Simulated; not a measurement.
**Rb3Pt: a failed or faulty run and its cure**

System: Rb3Pt (4 atoms in the cell).
Method of run A: DFT PBE, scalar-relativistic, plane waves, PAW.

The structure derives from a Materials Project entry. Text and figures count atoms from 1; the logs count them from 0 in places.

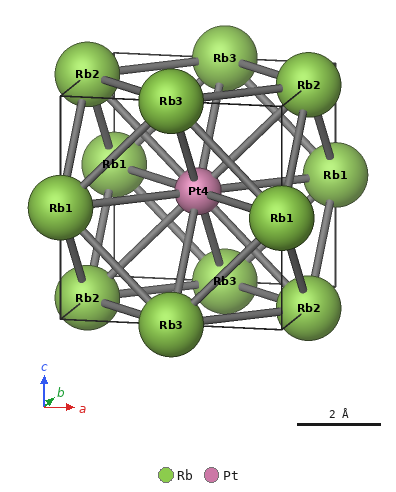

**Figure 1.** The structure (ball-and-stick view of the cell of the calculation, seen slightly off an axis; atoms are numbered from 1 in the order of the input).

## The input, run A
```yaml
crystal:
  lattice:
    - [5.49879, 0.0, 0.0]
    - [0.0, 5.49879, 0.0]
    - [0.0, 0.0, 5.49879]
  atoms:
    - { symbol: Rb, position: [0.0, 0.0, 0.5] }
    - { symbol: Rb, position: [0.0, 0.5] }
    - { symbol: Rb, position: [0.5, 0.0, 0.0] }
    - { symbol: Pt, position: [0.5, 0.5, 0.5] }
basis:
  ecutwfc: 260
kpoints:
  mp_grid: { grid: [4, 4, 4] }
hamiltonian:
  xc: pbe
scf:
  occupations: { method: gaussian, width: 0.1 }
  mixing: { ndim: 12 }
  initial_density: { chi_scale: 0, normalization: atom }
  max_iter: 96
output:
  forces: true
  stress: true
  eigenvalues: true
```

Launched with:
```bash
dft run input.yaml --threads 1 --pin off --max-ram 1331MiB --backend cpu --events-out ev --progress --plain --runs-dir out
```

Hardware: 1 CPU thread, shared host.

## Output (run A)
```
Error: YAML parse error: error: line 8 column 21: invalid length 2, expected an array of length 3
  --> <input>:8:21
   |
 6 |   atoms:
 7 |     - { symbol: Rb, position: [0.0, 0.0, 0.5] }
 8 |     - { symbol: Rb, position: [0.0, 0.5] }
   |                     ^ invalid length 2, expected an array of length 3
 9 |     - { symbol: Rb, position: [0.5, 0.0, 0.0] }
10 |     - { symbol: Pt, position: [0.5, 0.5, 0.5] }
   |
```

Question: Diagnose this run and give a change of the input that cures it.

Answer: The program refused the input: “YAML parse error: error: line 8 column 21: invalid length 2, expected an array of length 3 --> <input>:8:21 | 6 | atoms: 7 | - { symbol: Rb, position: [0.0, 0.0, 0.5] } 8 | - { symbol: Rb, position: [0.0, 0.5] } | ^ invalid length 2, expected an array of length 3 9 | - { symbol: Rb, position: [0.5, 0.0, 0.0] } 10 | - …”

A run of the same system that converges differs from this input as follows (lines with − go, lines with + come):
```diff
-    - { symbol: Rb, position: [0.0, 0.5] }
+    - { symbol: Rb, position: [0.0, 0.5, 0.0] }
```

## Output, shortened to warnings, some set-up lines, iterations and results (run B)
```
Warning: basis.ecutwfc = 260 eV is below the records' recommended 420 eV, and the density's cutoff is lower with it unless basis.ecutrho_ratio is high enough to keep the records' density cutoff: compare with a run at a higher cutoff
Basis set: ecut = 260 eV, 1575 PW (Γ), exchange–correlation on 60×60×60 points (8 copies of the dense FFT grid, shifted against one another)
Symmetry: 48 space group operations
k-points: 10 of 64
Initial density: superposition of atomic densities (neutral atoms: chi_scale 0, normalization atom)
[...]
SCF iter   1: F=—  HF=-22324.224176 eV  |F-HF|=—  |Δ(HF+E_count)|=         —  Δρ=2.20e-2  dr2=3.68e0  ethr=3.10e-3  ⟨swp⟩=5.9  Hψ=1048  notcnv=0
SCF iter   2: F=—  HF=-22323.361256 eV  |F-HF|=—  |Δ(HF+E_count)|=   8.63e-1  Δρ=1.58e-2  dr2=6.07e-1  ethr=3.10e-3  ⟨swp⟩=3.0  Hψ=463  notcnv=0  defer=1
SCF iter   3: F=—  HF=-22323.227328 eV  |F-HF|=—  |Δ(HF+E_count)|=   1.34e-1  Δρ=6.23e-3  dr2=3.05e-1  ethr=1.35e-3  ⟨swp⟩=2.0  Hψ=432  notcnv=0  defer=1
SCF iter   4: F=—  HF=-22323.163851 eV  |F-HF|=—  |Δ(HF+E_count)|=   6.35e-2  Δρ=3.77e-3  dr2=3.43e-2  ethr=6.78e-4  ⟨swp⟩=2.2  Hψ=381  notcnv=0  defer=1
SCF iter   5: F=—  HF=-22323.170558 eV  |F-HF|=—  |Δ(HF+E_count)|=   6.71e-3  Δρ=2.23e-3  dr2=2.16e-2  ethr=7.63e-5  ⟨swp⟩=2.0  Hψ=373  notcnv=0  defer=1
SCF iter   6: F=—  HF=-22323.167980 eV  |F-HF|=—  |Δ(HF+E_count)|=   2.58e-3  Δρ=6.28e-4  dr2=1.67e-3  ethr=4.80e-5  ⟨swp⟩=1.8  Hψ=339  notcnv=0  defer=1
SCF iter   7: F=—  HF=-22323.167910 eV  |F-HF|=—  |Δ(HF+E_count)|=   6.96e-5  Δρ=2.21e-4  dr2=2.03e-4  ethr=3.70e-6  ⟨swp⟩=2.0  Hψ=325  notcnv=0  defer=1
SCF iter   8: F=—  HF=-22323.167897 eV  |F-HF|=—  |Δ(HF+E_count)|=   1.29e-5  Δρ=9.70e-5  dr2=3.95e-5  ethr=4.52e-7  ⟨swp⟩=1.5  Hψ=273  notcnv=0  defer=1
SCF iter   9: F=—  HF=-22323.167758 eV  |F-HF|=—  |Δ(HF+E_count)|=   1.39e-4  Δρ=2.13e-5  dr2=2.23e-6  ethr=8.78e-8  ⟨swp⟩=2.0  Hψ=316  notcnv=0  defer=1
SCF iter  10: F=-22323.167758 eV  HF=-22323.167758 eV  |F-HF|=6.88e-9  |Δ(HF+E_count)|=   2.29e-7  Δρ=3.29e-6  dr2=3.10e-8  ethr=2.22e-10  ⟨swp⟩=4.6  Hψ=1114  notcnv=0
SCF 1 converged in 10 iterations: F = -22323.167758 eV  dr2 = 3.10e-8
SCF converged after 10 iterations
Free energy (F): -22323.167758 eV
Harris-Foulkes:  -22323.167758 eV  (|F-HF|=6.88e-9)
Internal energy: -22323.155090 eV  (E = F + TS)
E sigma→0 (E₀):  -22323.161424 eV
Entropy (-TS):   -0.012668 eV (-3.167 meV/atom)
Fermi energy:    6.116298 eV
--- Per-component energies (eV) ---
  E_band       = -632.545730
  E_kinetic    = 1223.278997
  E_local      = -4706.987017  (includes V_loc(G=0)·N_el)
  E_nonlocal   = 714.688353
  E_hartree    = 1624.281576
  E_xc         = -653.415148
  E_vxc        = -713.082307  (∫ρ·V_xc dr)
  E_paw        = -17306.544495  (= ΣΔE_a)
  E_vpaw       = -398.996873  (= ΣTr[D̂ρ^β])
  E_aug_tail   = 0.000804  (compensation charges beyond the density's cutoff)
  E_ewald      = -3218.458159
  E_smearing   = -0.012668  (= −TS)
  E_closure    = 0.000000  (closes the sum)
  Σ components = -22323.167758   (vs F -22323.167758, Δ=0.00e0)
--- Forces (eV/Å), atoms counted from 1 ---
  atom   1  Rb     0.00000000     0.00000000    -0.00000000
  atom   2  Rb     0.00000000     0.00000000     0.00000000
  atom   3  Rb    -0.00000000     0.00000000    -0.00000000
  atom   4  Pt     0.00000000    -0.00000000    -0.00000000
  max |Σ_I F_I| component: 2.01e-28 eV/Å
--- Stress (GPa, compression-positive) ---
       -0.141648       0.000000       0.000000
       -0.000000      -0.141648      -0.000000
        0.000000      -0.000000      -0.141648
  P = ⅓ Tr σ = -0.1416 GPa (-1.416 kbar)
```

## The two runs side by side

```csv
quantity,run A,run B
outcome,refused,converged
free energy per atom (eV),–,−5580.7919
gap on the mesh (eV),–,0.00
pressure (GPa),–,−0.14
volume per atom (Å³),–,41.57
largest force (eV/Å),–,0.000
SCF iterations,–,10
irreducible k-points,–,10
plane waves at Γ,–,1575
```

Notes on run B: The program warns: the cutoff is below the recommended one. Spin–orbit coupling is left out, which matters for Pt.
